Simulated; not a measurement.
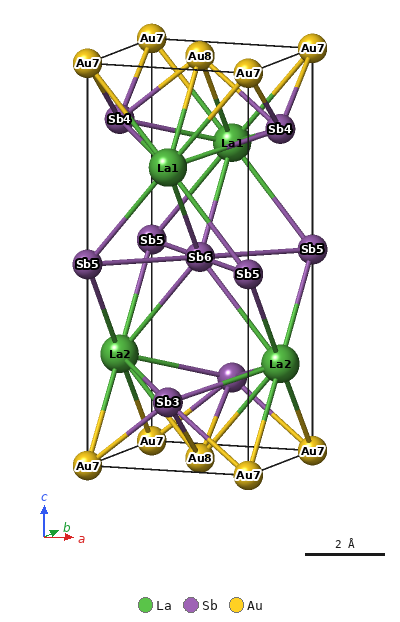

*The input geometry (ball-and-stick view of the cell of the calculation, seen slightly off an axis; atoms are numbered from 1 in the order of the input). An atom can appear more than once, as a periodic image.*

Single-point calculation, with input and output: LaSb₂Au

System: LaSb₂Au (P4/nmm, 8 atoms in the cell).
Method: DFT PBE, scalar-relativistic, plane waves, PAW, no spin polarisation.

The structure derives from an entry of the Crystallography Open Database. Figures and captions count atoms from 1; the log counts them from 0 in places.

## The program's output
```
Engine: dft, aarch64-unknown-linux-gnu
Pseudopotentials: kind: paw
Pseudopotential: La, paw, valence charge 11, recommended cutoff 420 eV (normal), La.paw
Pseudopotential: Sb, paw, valence charge 15, recommended cutoff 420 eV (normal), Sb.paw
Pseudopotential: Au, paw, valence charge 19, recommended cutoff 420 eV (normal), Au.paw
Functional definition: PBE
  parameter kappa = 0.804
  parameter beta = 0.06672455060314922
  exchange = pbe_x(kappa = kappa, mu = beta*pi^2/3)
  correlation = pbe_c(beta = beta)
Crystal: 8 atoms, lattice volume = 205.282 Å³
Basis set: ecut = 420 eV, 4035 PW (Γ), exchange–correlation on 60×60×144 points (8 copies of the dense FFT grid, shifted against one another)
Bands: 72, of which v1, the nominal top of the filled ones, is band 60 counted from 1 (59 counted from 0)
Symmetry: 16 space group operations
Space group: P4/nmm (ITA 129), of the structure as read, at distance tolerance 5.9e-5 Å
k-points: 45 of 256
Non-local potential: La, projectors of the file, l = 0: 3, l = 1: 2, l = 2: 2, l = 3: 3
Non-local potential: Sb, projectors of the file, l = 0: 2, l = 1: 2, l = 2: 2, l = 3: 2
Non-local potential: Au, projectors of the file, l = 0: 3, l = 1: 2, l = 2: 2, l = 3: 1
PAW form: soft (Blöchl's): semilocal exchange-correlation on the pseudo side does not see the compensation charge
PAW one-centre angular grid: La, 590 points (default); XC on 64 Gauss nodes
PAW one-centre angular grid: Sb, 590 points (default); XC on 64 Gauss nodes
PAW one-centre angular grid: Au, 590 points (default); XC on 64 Gauss nodes
Initial density: superposition of atomic densities (neutral atoms: chi_scale 0, normalization atom), corrected by the library's trained network
Initial wavefunctions: pseudopotential atomic-orbital guess
Functional: x = pbe(κ = 0.804, μ = 0.2195149727645171), c = pbe(β = 0.06672455060314922)
SCF iter   1: F=—  HF=-64742.896388 eV  |F-HF|=—  |Δ(HF+E_count)|=         —  Δρ=2.83e-3  dr2=6.83e-2  ethr=1.77e-3  ⟨swp⟩=7.2  Hψ=12320  notcnv=0  defer=1
preconditioner: auto → Kerker (q_TF=auto, 2.495 Å⁻¹)  [metal: Δε(μ)=0.045 eV  Ē_g=8.665 eV  σ=0.050 eV  W_gap=0.44  n_scr=56 (ndim 8)  ℏωp=20.1 eV  f_vac=0.000  D(μ)=2.57/eV (n_scr^D=8)]
SCF iter   2: F=—  HF=-64742.897216 eV  |F-HF|=—  |Δ(HF+E_count)|=   8.27e-4  Δρ=1.65e-3  dr2=2.65e-2  ethr=5.70e-5  ⟨swp⟩=2.1  Hψ=6239  notcnv=0  defer=20
preconditioner: auto → Resta (q_TF=auto, 2.495 Å⁻¹)  ε∞=6.4  [insulator: Δε(μ)=0.060 eV  Ē_g=8.672 eV  σ=0.050 eV  W_gap=0.54  n_scr=56 (ndim 8)  ℏωp=20.1 eV  f_vac=0.000  D(μ)=2.44/eV (n_scr^D=8)  ε∞_Penn≈6.4]
SCF iter   3: F=—  HF=-64742.895787 eV  |F-HF|=—  |Δ(HF+E_count)|=   1.43e-3  Δρ=4.67e-4  dr2=1.92e-3  ethr=2.21e-5  ⟨swp⟩=2.2  Hψ=3650  notcnv=0  defer=20
SCF iter   4: F=—  HF=-64742.895615 eV  |F-HF|=—  |Δ(HF+E_count)|=   1.73e-4  Δρ=2.06e-4  dr2=1.77e-4  ethr=1.60e-6  ⟨swp⟩=2.0  Hψ=4378  notcnv=0  defer=20
SCF iter   5: F=—  HF=-64742.895592 eV  |F-HF|=—  |Δ(HF+E_count)|=   2.24e-5  Δρ=5.73e-5  dr2=6.85e-6  ethr=1.48e-7  ⟨swp⟩=2.1  Hψ=5144  notcnv=0  defer=20
SCF iter   6: F=—  HF=-64742.895560 eV  |F-HF|=—  |Δ(HF+E_count)|=   3.24e-5  Δρ=1.88e-5  dr2=9.27e-7  ethr=5.71e-9  ⟨swp⟩=2.1  Hψ=5847  notcnv=0  defer=70
SCF iter   7: F=—  HF=-64742.895560 eV  |F-HF|=—  |Δ(HF+E_count)|=   5.66e-9  Δρ=6.71e-6  dr2=1.33e-7  ethr=7.72e-10  ⟨swp⟩=2.0  Hψ=5232  notcnv=0  defer=70
SCF iter   8: F=-64742.895560 eV  HF=-64742.895560 eV  |F-HF|=1.64e-9  |Δ(HF+E_count)|=   3.11e-9  Δρ=1.49e-6  dr2=7.91e-9  ethr=8.33e-11  ⟨swp⟩=11.3  Hψ=15560  notcnv=0
SCF 1 converged in 8 iterations: F = -64742.895560 eV  dr2 = 7.91e-9
  greatest PAW one-centre occupation: 1.000 electrons in one spin orbital (limit 2), on the Au atom at site 7 (counted from 0), in its partial waves of l = 0
```

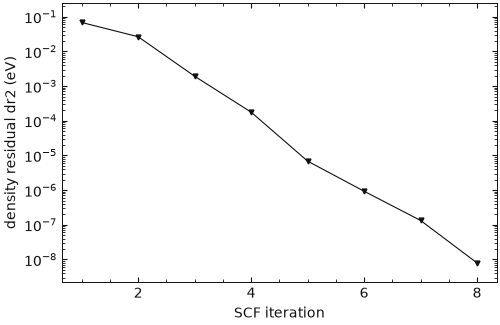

*Convergence of the self-consistent field: density residual dr2 against the SCF iteration.*

The residual falls at every step.

```
SCF converged after 8 iterations
Free energy (F): -64742.895560 eV
Harris-Foulkes:  -64742.895560 eV  (|F-HF|=1.64e-9)
Internal energy: -64742.892420 eV  (E = F + TS)
E sigma→0 (E₀):  -64742.893990 eV
Entropy (-TS):   -0.003140 eV (-0.393 meV/atom)
Fermi energy:    13.481340 eV
--- Per-component energies (eV) ---
  E_band       = -1189.380735
  E_kinetic    = 2428.580460
  E_local      = -13609.972749  (includes V_loc(G=0)·N_el)
  E_nonlocal   = 1790.395283
  E_hartree    = 6137.346072
  E_xc         = -1293.046061
  E_vxc        = -1237.126511  (∫ρ·V_xc dr)
  E_paw        = -48552.278829  (= ΣΔE_a)
  E_vpaw       = -2835.951000  (= ΣTr[D̂ρ^β])
  E_aug_tail   = 0.002853  (compensation charges beyond the density's cutoff)
  E_ewald      = -11643.919449
  E_smearing   = -0.003140  (= −TS)
  E_closure    = -0.000000  (closes the sum)
  Σ components = -64742.895560   (vs F -64742.895560, Δ=0.00e0)
--- Forces (eV/Å), atoms counted from 1 ---
  atom   1  La     0.00000000     0.00000000    -0.41250760
  atom   2  La     0.00000000     0.00000000     0.41250760
  atom   3  Sb     0.00000000     0.00000000     0.35121831
  atom   4  Sb     0.00000000     0.00000000    -0.35121831
  atom   5  Sb     0.00000000     0.00000000    -0.00000000
  atom   6  Sb     0.00000000     0.00000000     0.00000000
  atom   7  Au     0.00000000     0.00000000     0.00000000
  atom   8  Au     0.00000000     0.00000000     0.00000000
  max |Σ_I F_I| component: 1.11e-16 eV/Å
--- Stress (GPa, compression-positive) ---
        3.425714       0.000000       0.000000
        0.000000       3.425714       0.000000
        0.000000       0.000000       2.990829
  P = ⅓ Tr σ = 3.2808 GPa (32.808 kbar)
--- Band table (eV; the first three rows and the last of 45) ---
  k-point 0: bands = ["-92.3959", "-92.3939", "-43.8866", "-43.8796", "-43.8409", "-43.8409", "-43.8026", "-43.8026", "-19.1195", "-19.1183", "-15.4407", "-15.3744", "-15.3601", "-15.3600", "-15.3585", "-15.3585", "-15.3583", "-15.3583", "-15.3388", "-15.3382", "-15.3242", "-15.3221", "-15.2843", "-15.2239", "-15.2239", "-15.2179", "-15.2013", "-15.1822", "-15.1822", "-15.1193", "-3.0509", "-2.9424", "-2.8526", "-2.8526", "-2.8521", "-2.8521", "2.1863", "3.0793", "3.5399", "7.2866", "7.2939", "7.6176", "7.7940", "7.8330", "7.8330", "8.9294", "9.0766", "9.0766", "9.8898", "9.9174", "10.5190", "10.5190", "10.6003", "10.6646", "11.7199", "11.7199", "12.1486", "12.8658", "13.3230", "13.8637", "13.8637", "14.6978", "15.1039", "15.3159", "15.3159", "15.3260", "15.3260", "15.4917", "15.5027", "15.5598", "15.5824", "15.8426"]
  k-point 1: bands = ["-92.3959", "-92.3939", "-43.8866", "-43.8796", "-43.8409", "-43.8409", "-43.8026", "-43.8026", "-19.1194", "-19.1185", "-15.4407", "-15.3744", "-15.3601", "-15.3600", "-15.3585", "-15.3585", "-15.3583", "-15.3583", "-15.3388", "-15.3382", "-15.3242", "-15.3221", "-15.2842", "-15.2239", "-15.2239", "-15.2179", "-15.2013", "-15.1822", "-15.1822", "-15.1193", "-3.0358", "-2.9587", "-2.8552", "-2.8552", "-2.8496", "-2.8496", "2.2682", "2.8922", "3.6432", "7.2308", "7.2976", "7.7348", "7.7940", "7.8319", "7.8319", "8.9113", "9.0777", "9.0777", "9.7086", "9.8899", "10.5318", "10.5318", "10.6646", "10.8492", "11.6904", "11.6904", "12.2745", "12.6536", "13.2933", "13.8875", "13.8875", "14.4219", "15.1790", "15.2640", "15.2640", "15.3749", "15.3749", "15.4917", "15.5674", "15.5818", "15.5832", "15.7629"]
  k-point 2: bands = ["-92.3959", "-92.3939", "-43.8866", "-43.8796", "-43.8409", "-43.8409", "-43.8026", "-43.8026", "-19.1191", "-19.1187", "-15.4407", "-15.3744", "-15.3601", "-15.3600", "-15.3585", "-15.3585", "-15.3584", "-15.3584", "-15.3388", "-15.3382", "-15.3242", "-15.3221", "-15.2842", "-15.2239", "-15.2239", "-15.2179", "-15.2013", "-15.1822", "-15.1822", "-15.1193", "-3.0037", "-2.9921", "-2.8563", "-2.8563", "-2.8484", "-2.8484", "2.4108", "2.6767", "3.7142", "7.1925", "7.3013", "7.7940", "7.8308", "7.8308", "7.8416", "8.8936", "9.0787", "9.0787", "9.5465", "9.8899", "10.5450", "10.5450", "10.6646", "11.0671", "11.6607", "11.6607", "12.4323", "12.4390", "13.2381", "13.9123", "13.9123", "14.1804", "15.2037", "15.2262", "15.2262", "15.4039", "15.4039", "15.4917", "15.5840", "15.6061", "15.6066", "15.7428"]
  k-point 44: bands = ["-92.3949", "-92.3949", "-43.8830", "-43.8830", "-43.8446", "-43.8446", "-43.7995", "-43.7995", "-19.1018", "-19.1018", "-15.3609", "-15.3609", "-15.3593", "-15.3593", "-15.3585", "-15.3585", "-15.3529", "-15.3529", "-15.3333", "-15.3333", "-15.3247", "-15.3247", "-15.3177", "-15.3177", "-15.2282", "-15.2282", "-15.1783", "-15.1783", "-15.1380", "-15.1380", "-3.0554", "-3.0554", "-3.0489", "-3.0489", "-2.8930", "-2.8930", "3.6719", "3.6719", "4.7873", "4.7873", "7.1310", "7.1310", "8.5314", "8.5314", "8.5722", "8.5722", "8.8009", "8.8009", "8.9302", "8.9302", "9.4167", "9.4167", "11.0770", "11.0770", "11.2239", "11.2239", "11.3539", "11.3539", "11.7141", "11.7141", "15.1223", "15.1223", "15.2589", "15.2589", "15.3589", "15.3589", "15.5702", "15.5702", "15.5778", "15.5778", "15.6512", "15.6512"]
--- Bader charges: 8 sites ---
  site symbol  charge [e]  shift [e]
     0     La      1.4016     0.0000
     1     La      1.4016     0.0000
     2     Sb     -0.2785     0.0000
     3     Sb     -0.2785     0.0000
     4     Sb     -0.5015     0.0000
     5     Sb     -0.5016     0.0000
     6     Au     -0.6216     0.0000
     7     Au     -0.6215     0.0000
  estimated error of the sums over rays = 7.1e-4 e
```

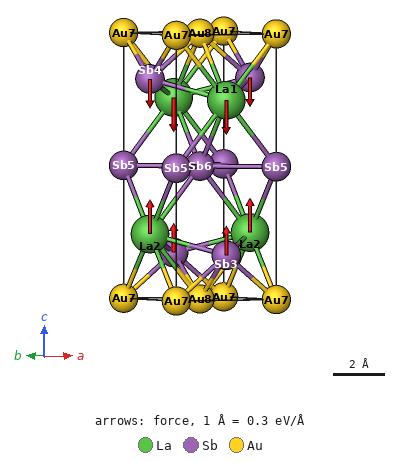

*Forces on the atoms as red arrows (ball-and-stick view of the cell of the calculation, seen at an oblique angle; atoms are numbered from 1 in the order of the input).*

The largest act on La1, La2 (0.41 eV/Å); Sb3, Sb4 (0.35 eV/Å). The geometry is not a stationary point of this energy.

The run was set up as follows.

## Input
```yaml
crystal:
  lattice:
    - [4.436, 0.0, 0.0]
    - [0.0, 4.436, 0.0]
    - [0.0, 0.0, 10.432]
  atoms:
    - { symbol: La, position: [0.5, 0.0, 0.75315] }
    - { symbol: La, position: [0.0, 0.5, 0.24685] }
    - { symbol: Sb, position: [0.5, 0.0, 0.1694] }
    - { symbol: Sb, position: [0.0, 0.5, 0.8306] }
    - { symbol: Sb, position: [0.0, 0.0, 0.5] }
    - { symbol: Sb, position: [0.5, 0.5, 0.5] }
    - { symbol: Au, position: [0.0, 0.0, 0.0] }
    - { symbol: Au, position: [0.5, 0.5, 0.0] }
basis:
  ecutwfc: 420
  fft_grid_basis: typed
kpoints:
  mp_grid: { grid: [8, 8, 4] }
hamiltonian:
  xc: pbe
  pseudopotentials: { kind: paw }
scf:
  occupations: { method: gaussian, width: 0.05 }
output:
  forces: true
  stress: true
  eigenvalues: true
  bader: true
  write_density: true
  volumetric_format: npy
  elf: true
```

Run as:
```bash
dft run input.yaml --threads 2 --pin off --max-ram 4096MiB --backend cpu --events-out ev --progress --plain --runs-dir out
```

## Summary

```tsv
quantity	value
outcome	converged
space group (tolerance 0.01 Å)	P4/nmm (129)
electrons treated	120
free energy	−64742.8956 eV
Fermi energy	13.481 eV
gap on the k-point mesh	none (metallic)
pressure	3.28 GPa
largest force (length of the vector)	0.413 eV/Å
hardware	2 threads of Arm Neoverse N1, 98 GiB of memory available, shared host
wall time	76 s (CPU time 2.5 min)
peak memory	0.8 GiB
```

Spin–orbit coupling is left out, which matters for Au.
